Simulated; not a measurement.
# AlN (P6_3mc): the host for defect calculations

Aim: the runs on the perfect crystal AlN (P6_3mc) that a defect calculation needs first.

Main program and level: unnamed code; plane-wave PAW DFT, PBE; relaxation of the host's cell and atoms, in the first sound run; inputs show where later runs differ.

### 1. Set-up

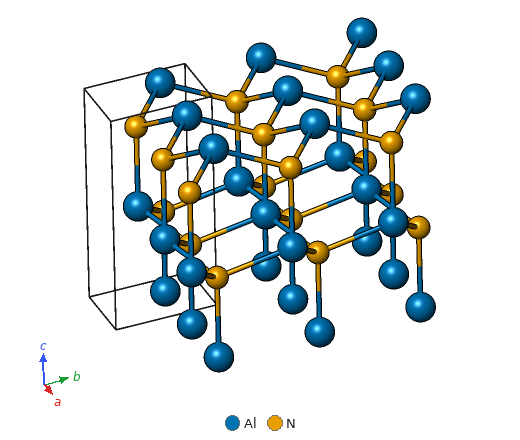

The cell as given, slightly off an axis (aluminium blue, nitrogen orange). 3×3×1 cells are drawn. Some periodic images of atoms are drawn too.

### 2. Host cell relaxation

Cell and atoms are relaxed together, until forces and stress fall under their thresholds.

Contents of cell/input.yaml:

```yaml
crystal:
  lattice:
    - [3.112, 0.0, 0.0]
    - [-1.556, 2.695071, 0.0]
    - [0.0, 0.0, 4.982]
  atoms:
    - { symbol: Al, position: [0.66666667, 0.33333333, 0.5] }
    - { symbol: Al, position: [0.33333333, 0.66666667, 0.99998] }
    - { symbol: "N", position: [0.33333333, 0.66666667, 0.382] }
    - { symbol: "N", position: [0.66666667, 0.33333333, 0.882] }
basis:
  ecutwfc: 420
  xc_grid: 2
hamiltonian:
  xc: pbe
kpoints:
  mp_grid: { grid: [10, 10, 6] }
scf:
  occupations: { method: fixed }
  max_iter: 100
relax:
  f_tol: 0.005
  max_steps: 60
  cell: {}
output:
  forces: true
  stress: true
checkpoint:
  write: "../cell.run"
  compress: false
  write_wavefunctions: false
  write_every: 100000
```

Launch:

```bash
$ dft run input.yaml --threads 4 --pin off --max-ram 9420MiB --backend cpu --events-out ev --progress --plain --runs-dir out
```

Numbers of over 12 decimals in the logs are rounded to 6 here.

Output:

```text
[... repeated set-up lines and file paths are left out, and long positions are rounded to six places ...]
Warning: at least one further symmetry operation maps every atom of the structure, as the run holds it, onto an atom to within 2.00e-5 (fractional), and is not used: to satisfy it, and what else the atoms miss by up to 2.00e-5, twice [...]
Engine: dft, aarch64-unknown-linux-gnu
Pseudopotentials: kind: paw
Pseudopotential: Al, paw, valence charge 3, recommended cutoff 420 eV (normal), Al.paw
Pseudopotential: N, paw, valence charge 5, recommended cutoff 420 eV (normal), N.paw
Functional definition: PBE
  parameter kappa = 0.804
  parameter beta = 0.066725
  exchange = pbe_x(kappa = kappa, mu = beta*pi^2/3)
  correlation = pbe_c(beta = beta)
Crystal: 4 atoms, lattice volume = 41.784 Å³
Basis set: ecut = 420 eV, 809 PW (Γ), exchange–correlation on 48×48×72 points (8 copies of the dense FFT grid, shifted against one another)
Bands: 12, of which v1, the nominal top of the filled ones, is band 8 counted from 1 (7 counted from 0)
Symmetry: 6 space group operations
Space group: P3m1 (ITA 156), of the structure as read, at distance tolerance 3.5e-5 Å
k-points: 72 of 600 (time reversal used)
Non-local potential: Al, projectors of the file, l = 0: 2, l = 1: 2, l = 2: 1
Non-local potential: N, projectors of the file, l = 0: 2, l = 1: 2, l = 2: 1
PAW form: soft (Blöchl's): semilocal exchange-correlation on the pseudo side does not see the compensation charge
PAW one-centre angular grid: Al, 110 points (default); XC on 64 Gauss nodes
PAW one-centre angular grid: N, 110 points (default); XC on 64 Gauss nodes
Initial density: superposition of atomic densities (neutral atoms: chi_scale 0, normalization atom), corrected by the library's trained network
Initial wavefunctions: pseudopotential atomic-orbital guess
Functional: x = pbe(κ = 0.804, μ = 0.219515), c = pbe(β = 0.066725)
SCF iter   1: F=—  HF=-1848.498485 eV  |F-HF|=—  |Δ(HF+E_count)|=         —  Δρ=8.39e-4  dr2=1.47e-4  ethr=1.77e-3  ⟨swp⟩=5.0  Hψ=4779  notcnv=0  defer=130
preconditioner: auto → none  [insulator: Δε(μ)=4.184 eV  Ē_g=13.131 eV  n_scr=2 (ndim 8)  ℏωp=23.0 eV  f_vac=0.000  ε∞_Penn≈4.1]
SCF iter   2: F=—  HF=-1848.498767 eV  |F-HF|=—  |Δ(HF+E_count)|=   2.82e-4  Δρ=4.36e-4  dr2=2.48e-5  ethr=9.18e-7  ⟨swp⟩=2.3  Hψ=2148  notcnv=0  defer=144
SCF iter   3: F=—  HF=-1848.498630 eV  |F-HF|=—  |Δ(HF+E_count)|=   1.37e-4  Δρ=1.94e-4  dr2=5.93e-6  ethr=1.55e-7  ⟨swp⟩=2.0  Hψ=1295  notcnv=0  defer=48
iter 4 did not close the SCF: its close was put off for the readings that it lacked (scf_convergence_deferred on its scf_iter line)
SCF iter   4: F=-1848.498648 eV  HF=-1848.498648 eV  |F-HF|=4.82e-8  |Δ(HF+E_count)|=   1.84e-5  Δρ=1.36e-5  dr2=3.56e-8  ethr=3.71e-8  ⟨swp⟩=2.0  Hψ=1437  notcnv=0  defer=144
iter 5 did not close the SCF: its close was put off for the readings that it lacked (scf_convergence_deferred on its scf_iter line)
SCF iter   5: F=-1848.498648 eV  HF=-1848.498648 eV  |F-HF|=3.29e-9  |Δ(HF+E_count)|=   5.26e-8  Δρ=3.52e-6  dr2=2.39e-9  ethr=2.22e-10  ⟨swp⟩=2.7  Hψ=1530  notcnv=0  defer=144
SCF iter   6: F=-1848.498648 eV  HF=-1848.498648 eV  |F-HF|=1.65e-9  |Δ(HF+E_count)|=   4.38e-9  Δρ=2.03e-6  dr2=1.94e-9  ethr=1.49e-11  ⟨swp⟩=1.0  Hψ=2592  notcnv=0
SCF 1 converged in 6 iterations: F = -1848.498648 eV  dr2 = 1.94e-9
  greatest PAW one-centre occupation: 0.788 electrons in one spin orbital (limit 2), on the N atom at site 3 (counted from 0), in its partial waves of l = 0
relax step   1: F+E_penalty+E_count = -1848.49864802 eV  Δ(F+E_penalty+E_count) = +0.000e0 eV  max|allowed force component| = 7.710e-3 eV/Å  Δτ_max = 0.0000 Å  P = +3.776 GPa  Ω = 41.784 Å³  (6 SCF iters, dr2 threshold 1.00e-7 eV, accepted)
[... the SCF cycles and remarks between the steps are left out from here to the last step ...]
relax step   2: F+E_penalty+E_count = -1848.50427778 eV  Δ(F+E_penalty+E_count) = -5.630e-3 eV  max|allowed force component| = 7.383e-3 eV/Å  Δτ_max = 0.0005 Å  P = +1.818 GPa  Ω = 42.177 Å³  energy of the carried Pulay correction = -1.220e-3 eV  (4 SCF iters, dr2 threshold 4.00e-7 eV, accepted)
relax step   3: F+E_penalty+E_count = -1848.50435768 eV  Δ(F+E_penalty+E_count) = -7.989e-5 eV  max|allowed force component| = 1.042e-1 eV/Å  Δτ_max = 0.0046 Å  P = +0.009 GPa  Ω = 42.562 Å³  energy of the carried Pulay correction = -2.402e-3 eV  (5 SCF iters, dr2 threshold 4.00e-7 eV, accepted)
relax step   4: F+E_penalty+E_count = -1848.50525069 eV  Δ(F+E_penalty+E_count) = -8.930e-4 eV  max|allowed force component| = 1.072e-3 eV/Å  Δτ_max = 0.0041 Å  P = -0.011 GPa  Ω = 42.560 Å³  energy of the carried Pulay correction = -2.397e-3 eV  (4 SCF iters, dr2 threshold 4.00e-7 eV, accepted)
relax step   5: F+E_penalty+E_count = -1848.50796597 eV  Δ(F+E_penalty+E_count) = -2.715e-3 eV  max|allowed force component| = 1.112e-3 eV/Å  Δτ_max = 0.0000 Å  P = +0.095 GPa  Ω = 42.560 Å³  stress off target by 1.51e-1 GPa  SCF on the basis re-selected at this cell (its energy is not comparable with the rows above)  (6 SCF iters)
relax step   6: F+E_penalty+E_count = -1848.50791125 eV  Δ(F+E_penalty+E_count) = +5.472e-5 eV  max|allowed force component| = 7.919e-7 eV/Å  Δτ_max = 0.0002 Å  P = +0.002 GPa  Ω = 42.581 Å³  energy of the carried Pulay correction = -6.426e-5 eV  (4 SCF iters, dr2 threshold 5.69e-8 eV, accepted)
iter 1 solved again at ethr=4.73e-9 eV; its pass at ethr=3.10e-3 eV (dr2=7.57e-7 eV) is discarded
SCF iter   1: F=—  HF=-1848.508179 eV  |F-HF|=—  |Δ(HF+E_count)|=         —  Δρ=7.81e-6  dr2=8.46e-9  ethr=4.73e-9  ⟨swp⟩=3.2  Hψ=7417  notcnv=0  defer=144
SCF iter   2: F=—  HF=-1848.507964 eV  |F-HF|=—  |Δ(HF+E_count)|=   2.14e-4  Δρ=3.34e-6  dr2=1.82e-9  ethr=5.29e-11  ⟨swp⟩=3.1  Hψ=1742  notcnv=0  defer=144
SCF iter   3: F=—  HF=-1848.507964 eV  |F-HF|=—  |Δ(HF+E_count)|=  6.03e-10  Δρ=2.12e-6  dr2=6.67e-10  ethr=1.14e-11  ⟨swp⟩=1.0  Hψ=864  notcnv=0  defer=144
SCF iter   4: F=-1848.507964 eV  HF=-1848.507964 eV  |F-HF|=1.36e-12  |Δ(HF+E_count)|=  6.54e-10  Δρ=1.88e-7  dr2=8.57e-12  ethr=1.00e-12  ⟨swp⟩=2.3  Hψ=3294  notcnv=0
SCF 7 converged in 4 iterations: F = -1848.507964 eV  dr2 = 8.57e-12
relax step   7: F+E_penalty+E_count = -1848.50796417 eV  Δ(F+E_penalty+E_count) = -5.292e-5 eV  max|allowed force component| = 1.403e-6 eV/Å  Δτ_max = 0.0000 Å  P = +0.003 GPa  Ω = 42.581 Å³  stress off target by 1.68e-2 GPa  SCF on the basis re-selected at this cell (its energy is not comparable with the rows above)  (4 SCF iters)
basis re-selected at this cell: Δ(F+E_penalty+E_count) = -5.292e-5 eV, ΔP = +0.001 GPa vs the last step (what re-selecting the basis moved, of the pressure what is left beyond the Pulay correction that the steps carried, after the strain that the cell walked [...]
SCF converged after 4 iterations
Free energy (F): -1848.507964 eV
Harris-Foulkes:  -1848.507964 eV  (|F-HF|=1.36e-12)
Internal energy: -1848.507964 eV  (E = F + TS)
E sigma→0 (E₀):  -1848.507964 eV
Fermi energy:    6.943692 eV
--- Per-component energies (eV) ---
  E_band       = 27.853416
  E_kinetic    = 317.319500
  E_local      = -451.608433  (includes V_loc(G=0)·N_el)
  E_nonlocal   = 110.505110
  E_hartree    = 156.642171
  E_xc         = -203.249681
  E_vxc        = -215.379533  (∫ρ·V_xc dr)
  E_paw        = -1190.067031  (= ΣΔE_a)
  E_vpaw       = -46.267713  (= ΣTr[D̂ρ^β])
  E_aug_tail   = 0.000195  (compensation charges beyond the density's cutoff)
  E_ewald      = -588.049796
  E_smearing   = -0.000000  (= −TS)
  E_closure    = -0.000000  (closes the sum)
  Σ components = -1848.507964   (vs F -1848.507964, Δ=0.00e0)
--- Forces (eV/Å), atoms counted from 1 ---
  atom   1  Al     0.00000000     0.00000000    -0.00001103
  atom   2  Al    -0.00000000     0.00000000    -0.00000868
  atom   3  N      0.00000000     0.00000000    -0.00000964
  atom   4  N     -0.00000000    -0.00000000    -0.00000916
  max |Σ_I F_I| component: 3.85e-5 eV/Å
--- Stress (GPa, compression-positive) ---
       -0.003479       0.000000       0.000000
        0.000000      -0.003479       0.000000
        0.000000       0.000000       0.016800
  P = ⅓ Tr σ = 0.0033 GPa (0.033 kbar)
--- Relaxed structure (5 steps of the walk, 5 accepted, 2 SCFs on fresh bases) ---
  F+E_penalty+E_count = -1848.50796417 eV   max|allowed force component| = 1.403e-6 eV/Å   (the final SCF, on the basis selected at the relaxed cell)
  cell:  # Å, volume = 42.5808 Å³
    - [3.130295, 0, 3.008855265655749e-18]
    - [-1.565147, 2.710915, -1.5044276328278745e-18]
    - [4.8168756718635754e-18, 0, 5.017791]
  atoms:
    - { symbol: Al, position: [0.666667, 0.333333, 0.500219] }
    - { symbol: Al, position: [0.333333, 0.666667, 1.000219] }
    - { symbol: N, position: [0.333333, 0.666667, 0.381771] }
    - { symbol: N, position: [0.666667, 0.333333, 0.881771] }
```

Run time: 5.7 s. Hardware: 4 threads of Arm Neoverse V1, shared host; peak memory 0.36 GiB.

Relaxation path:

```
step  energy less that of the first step (eV)  largest force component (eV/Å)  pressure (GPa)  volume (Å³)
   1                                   0.0000                          0.0077            3.78        41.78
   2                                  -0.0056                          0.0074            1.82        42.18
   3                                  -0.0057                          0.1042            0.01        42.56
   4                                  -0.0066                          0.0011           -0.01        42.56
   5                                  -0.0093                          0.0011            0.10        42.56
   6                                  -0.0093                          0.0000            0.00        42.58
  7*                                  -0.0093                          0.0000            0.00        42.58
```

Relaxation steps marked * repeat the geometry before them on a plane-wave basis chosen anew for their cell, so energy and pressure can jump there. The log counts 2 steps on a newly chosen plane-wave basis, not all of them marked here; energy and pressure can jump at such steps.

Forces are held to the 6 operations that the run works with; a distortion that breaks them can't arise in this run.

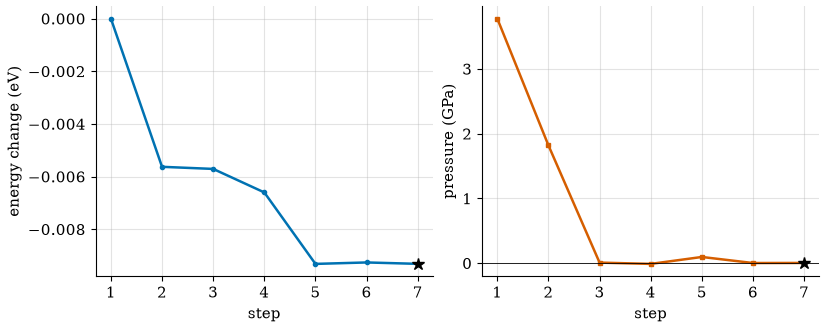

Energy and pressure along the relaxation. Stars mark steps on a basis chosen anew.

```
conventional cell, symmetrised  before  after  change
                         a (Å)   3.112  3.130  +0.6 %
                         b (Å)   3.112  3.130  +0.6 %
                         c (Å)   4.982  5.018  +0.7 %
              volume (Å³/atom)   10.45  10.65  +1.9 %
```

The relaxed structure:

```xyz
4
Lattice="3.1303 0.0000 0.0000 -1.5651 2.7109 0.0000 0.0000 0.0000 5.0178" Properties=species:S:1:pos:R:3 pbc="T T T"
Al    1.5651    0.9036    2.5100
Al    0.0000    1.8073    5.0189
N     0.0000    1.8073    1.9156
N     1.5651    0.9036    4.4245
```

Numbers from this step:

* pressure: 0.003281 GPa

The relaxation ends with a pressure of 0.00 GPa.

### 3. Dielectric tensors of the host

The response to a uniform electric field gives the electronic dielectric tensor.

This step: plane-wave PAW DFPT, PBE; dielectric tensors, Born charges and zone-centre modes of the host.

Contents of eps/input.yaml:

```yaml
crystal:
  lattice:
    - [3.1302949925, 0.0, 0.0]
    - [-1.5651474962, 2.7109149848, 0.0]
    - [0.0, 0.0, 5.0177913371]
  atoms:
    - { symbol: Al, position: [0.6666666667, 0.3333333333, 0.5002189737] }
    - { symbol: Al, position: [0.3333333333, 0.6666666667, 1.000218963] }
    - { symbol: "N", position: [0.3333333333, 0.6666666667, 0.3817710325] }
    - { symbol: "N", position: [0.6666666667, 0.3333333333, 0.8817710308] }
basis:
  ecutwfc: 420
hamiltonian:
  xc: pbe
kpoints:
  mp_grid: { grid: [9, 9, 5] }
scf:
  occupations: { method: fixed }
  max_iter: 100
phonons:
  method: dfpt
  dielectric: true
  rigid_motions: translations
```

Output:

```text
[...]
Crystal: 4 atoms, lattice volume = 42.581 Å³
Basis set: ecut = 420 eV, 833 PW (Γ), exchange–correlation on 48×48×72 points (8 copies of the dense FFT grid, shifted against one another)
Bands: 12, of which v1, the nominal top of the filled ones, is band 8 counted from 1 (7 counted from 0)
Symmetry: 12 space group operations
k-points: 115 of 405 (irreducible under 2 space group operations, time reversal used)
[...]
SCF iter   1: F=—  HF=-1848.507437 eV  |F-HF|=—  |Δ(HF+E_count)|=         —  Δρ=8.15e-4  dr2=1.32e-4  ethr=1.77e-3  ⟨swp⟩=4.9  Hψ=7620  notcnv=0  defer=203
[...]
SCF iter   6: F=-1848.507835 eV  HF=-1848.507835 eV  |F-HF|=2.05e-11  |Δ(HF+E_count)|=   4.61e-9  Δρ=3.47e-7  dr2=2.95e-11  ethr=1.00e-12  ⟨swp⟩=5.6  Hψ=9064  notcnv=0
SCF 1 converged in 6 iterations: F = -1848.507835 eV  dr2 = 2.95e-11
[...]
NSCF: frozen V_eff on 6 k-points
DFPT response loops at Γ: preconditioner auto → none (the input reference at scf.mixing.eps_inf says where Resta's filter doesn't serve); β = 0.50; Broyden in place of MSR1
── the response to a field inside a basis, on 10×10×6 k-points: an SCF that follows is theirs, and a resumed run solves both again ──
Bands: 9, of which v1, the nominal top of the filled ones, is band 8 counted from 1 (7 counted from 0)
k-points: 90 of 600 (irreducible under 4 space group operations, time reversal used)
[...]
Eigensolver: Dense (90 Hₖ)
SCF iter   1: F=—  HF=-1848.509689 eV  |F-HF|=—  |Δ(HF+E_count)|=         —  Δρ=3.56e-4  dr2=8.24e-6  ethr=1.00e-1
[...]
SCF iter   4: F=-1848.509705 eV  HF=-1848.509705 eV  |F-HF|=4.16e-9  |Δ(HF+E_count)|=   3.96e-7  Δρ=5.17e-6  dr2=3.15e-9  ethr=3.44e-9
SCF 1 converged in 4 iterations: F = -1848.509705 eV  dr2 = 3.15e-9
[...]
SCF converged after 6 iterations
Free energy (F): -1848.507835 eV
[...]
Internal energy: -1848.507835 eV  (E = F + TS)
E sigma→0 (E₀):  -1848.507835 eV
Fermi energy:    6.943703 eV
[...]
--- Band table (eV; the first three rows and the last of 115) ---
  k-point 0: bands = [... 4 lower, 6.1007, 6.7403, 6.7403, 6.9437, 10.9772, 13.4560, 17.3967, 17.9781]
  k-point 1: bands = [... 4 lower, 6.1584, 6.1584, 6.6761, 6.6761, 11.6588, 13.5423, 17.1610, 17.9449]
  [... further k-points left out ...]
--- Phonons (Γ-DFPT): 4 representative perturbations + reference, on 115 of 405 k-points (Σ response iterations 12) ---
  k mesh reduced under 2 symmetry operations, with k and −k counted as one. Each operation leaves every solved perturbation unchanged. A smaller set is not considered because the run solves the response to a homogeneous field
  ASR residual: 1.070e-3 → 0.000e0 eV/Å²; symmetrization residual: 3.419e-4 eV/Å²
  ASR residual per site (eV/Å²): 1.07e-3 1.07e-3 9.80e-5 9.80e-5
  Γ frequencies (cm⁻¹): 0.00 0.00 0.00 236.53 236.53 535.45 593.58 635.01 635.01 647.85 647.85 704.63
  ε∞ (high-frequency dielectric tensor):
        4.475697    -0.000000     0.000000
       -0.000000     4.475697     0.000000
        0.000000     0.000000     4.698233
  ε⁰ (static dielectric tensor: ions relaxed, cell fixed):
        8.294667    -0.000000     0.000000
       -0.000000     8.294667     0.000000
        0.000000     0.000000     9.836452
  ε⁰ − ε∞ (ionic part):
        3.818970    -0.000000     0.000000
       -0.000000     3.818970     0.000000
        0.000000     0.000000     5.138218
  softest optical mode at Γ: 236.53 cm⁻¹; the repairs (sum rule, projections) moved no ω² at Γ by more than (9.51 cm⁻¹)²
  Born effective charges Z* (e; rows j = field, columns β = displacement):
    site 0:
         2.52874   -0.00000    0.00000
        -0.00000    2.52874    0.00000
         0.00000    0.00000    2.68747
    site 1:
         2.52874   -0.00000    0.00000
        -0.00000    2.52874    0.00000
         0.00000    0.00000    2.68747
    site 2:
        -2.52874    0.00000    0.00000
         0.00000   -2.52874   -0.00000
        -0.00000   -0.00000   -2.68747
    site 3:
        -2.52874    0.00000   -0.00000
         0.00000   -2.52874   -0.00000
         0.00000   -0.00000   -2.68747
  Z* charge neutrality: 1.353e-3 e pre-enforcement
  solved inside a basis spanned on kpoints, on 10×10×6 k-points, its susceptibility summed on 14×14×8: ε∞ is read to err by 1.5e-2, Z* by 1.1e-2 e (field_mesh: kpoints solves on kpoints); Z* is corrected for what the basis lacks
  optical modes at Γ without the LO–TO term, one row a degenerate level:
      ω (cm⁻¹)  modes    IR ((D/Å)²/amu)
        236.53      2             0.0000
        535.45      1             0.0000
        593.58      1            36.1436
        635.01      2             0.0000
        647.85      2            64.0000
        704.63      1             0.0000
  optical modes at Γ + LO–TO along q̂ = [1.0000, 0.0000, 0.0000]:
      ω (cm⁻¹)  modes    IR ((D/Å)²/amu)
        236.53      2             0.0000
        535.45      1             0.0000
        593.58      1            36.1436
        635.01      2             0.0000
        647.85      1            32.0000
        704.63      1             0.0000
        881.95      1            32.0000
  optical modes at Γ + LO–TO along q̂ = [0.0000, 1.0000, 0.0000]:
      ω (cm⁻¹)  modes    IR ((D/Å)²/amu)
        236.53      2             0.0000
        535.45      1             0.0000
        593.58      1            36.1436
        635.01      2             0.0000
        647.85      1            32.0000
        704.63      1             0.0000
        881.95      1            32.0000
  optical modes at Γ + LO–TO along q̂ = [0.0000, 0.0000, 1.0000]:
      ω (cm⁻¹)  modes    IR ((D/Å)²/amu)
        236.53      2             0.0000
        535.45      1             0.0000
        635.01      2             0.0000
        647.85      2            64.0000
        704.63      1             0.0000
        858.88      1            36.1436
```

It took 22 s on 4 threads; peak memory 0.54 GiB; 82 s of CPU time.

Electronic dielectric tensor:

```
4.48 0.00 0.00
0.00 4.48 0.00
0.00 0.00 4.70
```

Static dielectric tensor:

```
8.29 0.00 0.00
0.00 8.29 0.00
0.00 0.00 9.84
```

The principal values of the electronic dielectric tensor are 4.48, 4.48 and 4.70. The principal values of the static dielectric tensor are 8.29, 8.29 and 9.84.

### 4. Primitive cell on a dense mesh

A dense mesh gives the host's converged energy, against which the supercell's sampling is tested.

This step: plane-wave PAW DFT, PBE; single point of the host's primitive cell on a dense mesh.

dense/input.yaml, as its differences from eps/input.yaml of step 3:

```diff
@@ -12,2 +12,3 @@
   ecutwfc: 420
+  xc_grid: 2
 hamiltonian:
@@ -15,9 +16,5 @@
 kpoints:
-  mp_grid: { grid: [9, 9, 5] }
+  mp_grid: { grid: [10, 10, 6] }
 scf:
-  occupations: { method: fixed }
-  max_iter: 100
-phonons:
-  method: dfpt
-  dielectric: true
-  rigid_motions: translations
+  occupations: { method: fermi_dirac, width: 0.01 }
+  max_iter: 80
```

Output:

```text
[...]
Crystal: 4 atoms, lattice volume = 42.581 Å³
Basis set: ecut = 420 eV, 833 PW (Γ), exchange–correlation on 48×48×72 points (8 copies of the dense FFT grid, shifted against one another)
Bands: 12, of which v1, the nominal top of the filled ones, is band 8 counted from 1 (7 counted from 0)
Symmetry: 12 space group operations
[...]
k-points: 56 of 600 (time reversal used)
[...]
SCF iter   1: F=—  HF=-1848.507800 eV  |F-HF|=—  |Δ(HF+E_count)|=         —  Δρ=8.18e-4  dr2=1.35e-4  ethr=1.77e-3  ⟨swp⟩=6.3  Hψ=4602  notcnv=0
[...]
SCF iter   6: F=-1848.507964 eV  HF=-1848.507964 eV  |F-HF|=6.14e-12  |Δ(HF+E_count)|=  2.01e-10  Δρ=2.73e-7  dr2=1.28e-11  ethr=4.79e-12  ⟨swp⟩=1.0  Hψ=1896  notcnv=0
SCF 1 converged in 6 iterations: F = -1848.507964 eV  dr2 = 1.28e-11
[...]
SCF converged after 6 iterations
Free energy (F): -1848.507964 eV
[...]
Internal energy: -1848.507964 eV  (E = F + TS)
E sigma→0 (E₀):  -1848.507964 eV
Fermi energy:    8.960559 eV
[...]
```

The job ended after 1.3 s (4 threads; peak memory 0.31 GiB).

(Continued in part 2 of 3.)

[Logs are printed without paths, hosts, clocks, repeated set-up lines and the standing remarks that a program may print on its own settings, such as how far it seeks lower states.]

[Hosts, paths, dates, database ids (printed as entryN), source tags and the programs' standing remarks are cut or masked in the printed files.]

[Runs of the host that timed out are not shown.]

[For some hosts the program warned that the k-mesh of the response run may be too coarse for force constants and the static dielectric constant; such warnings are not always shown.]
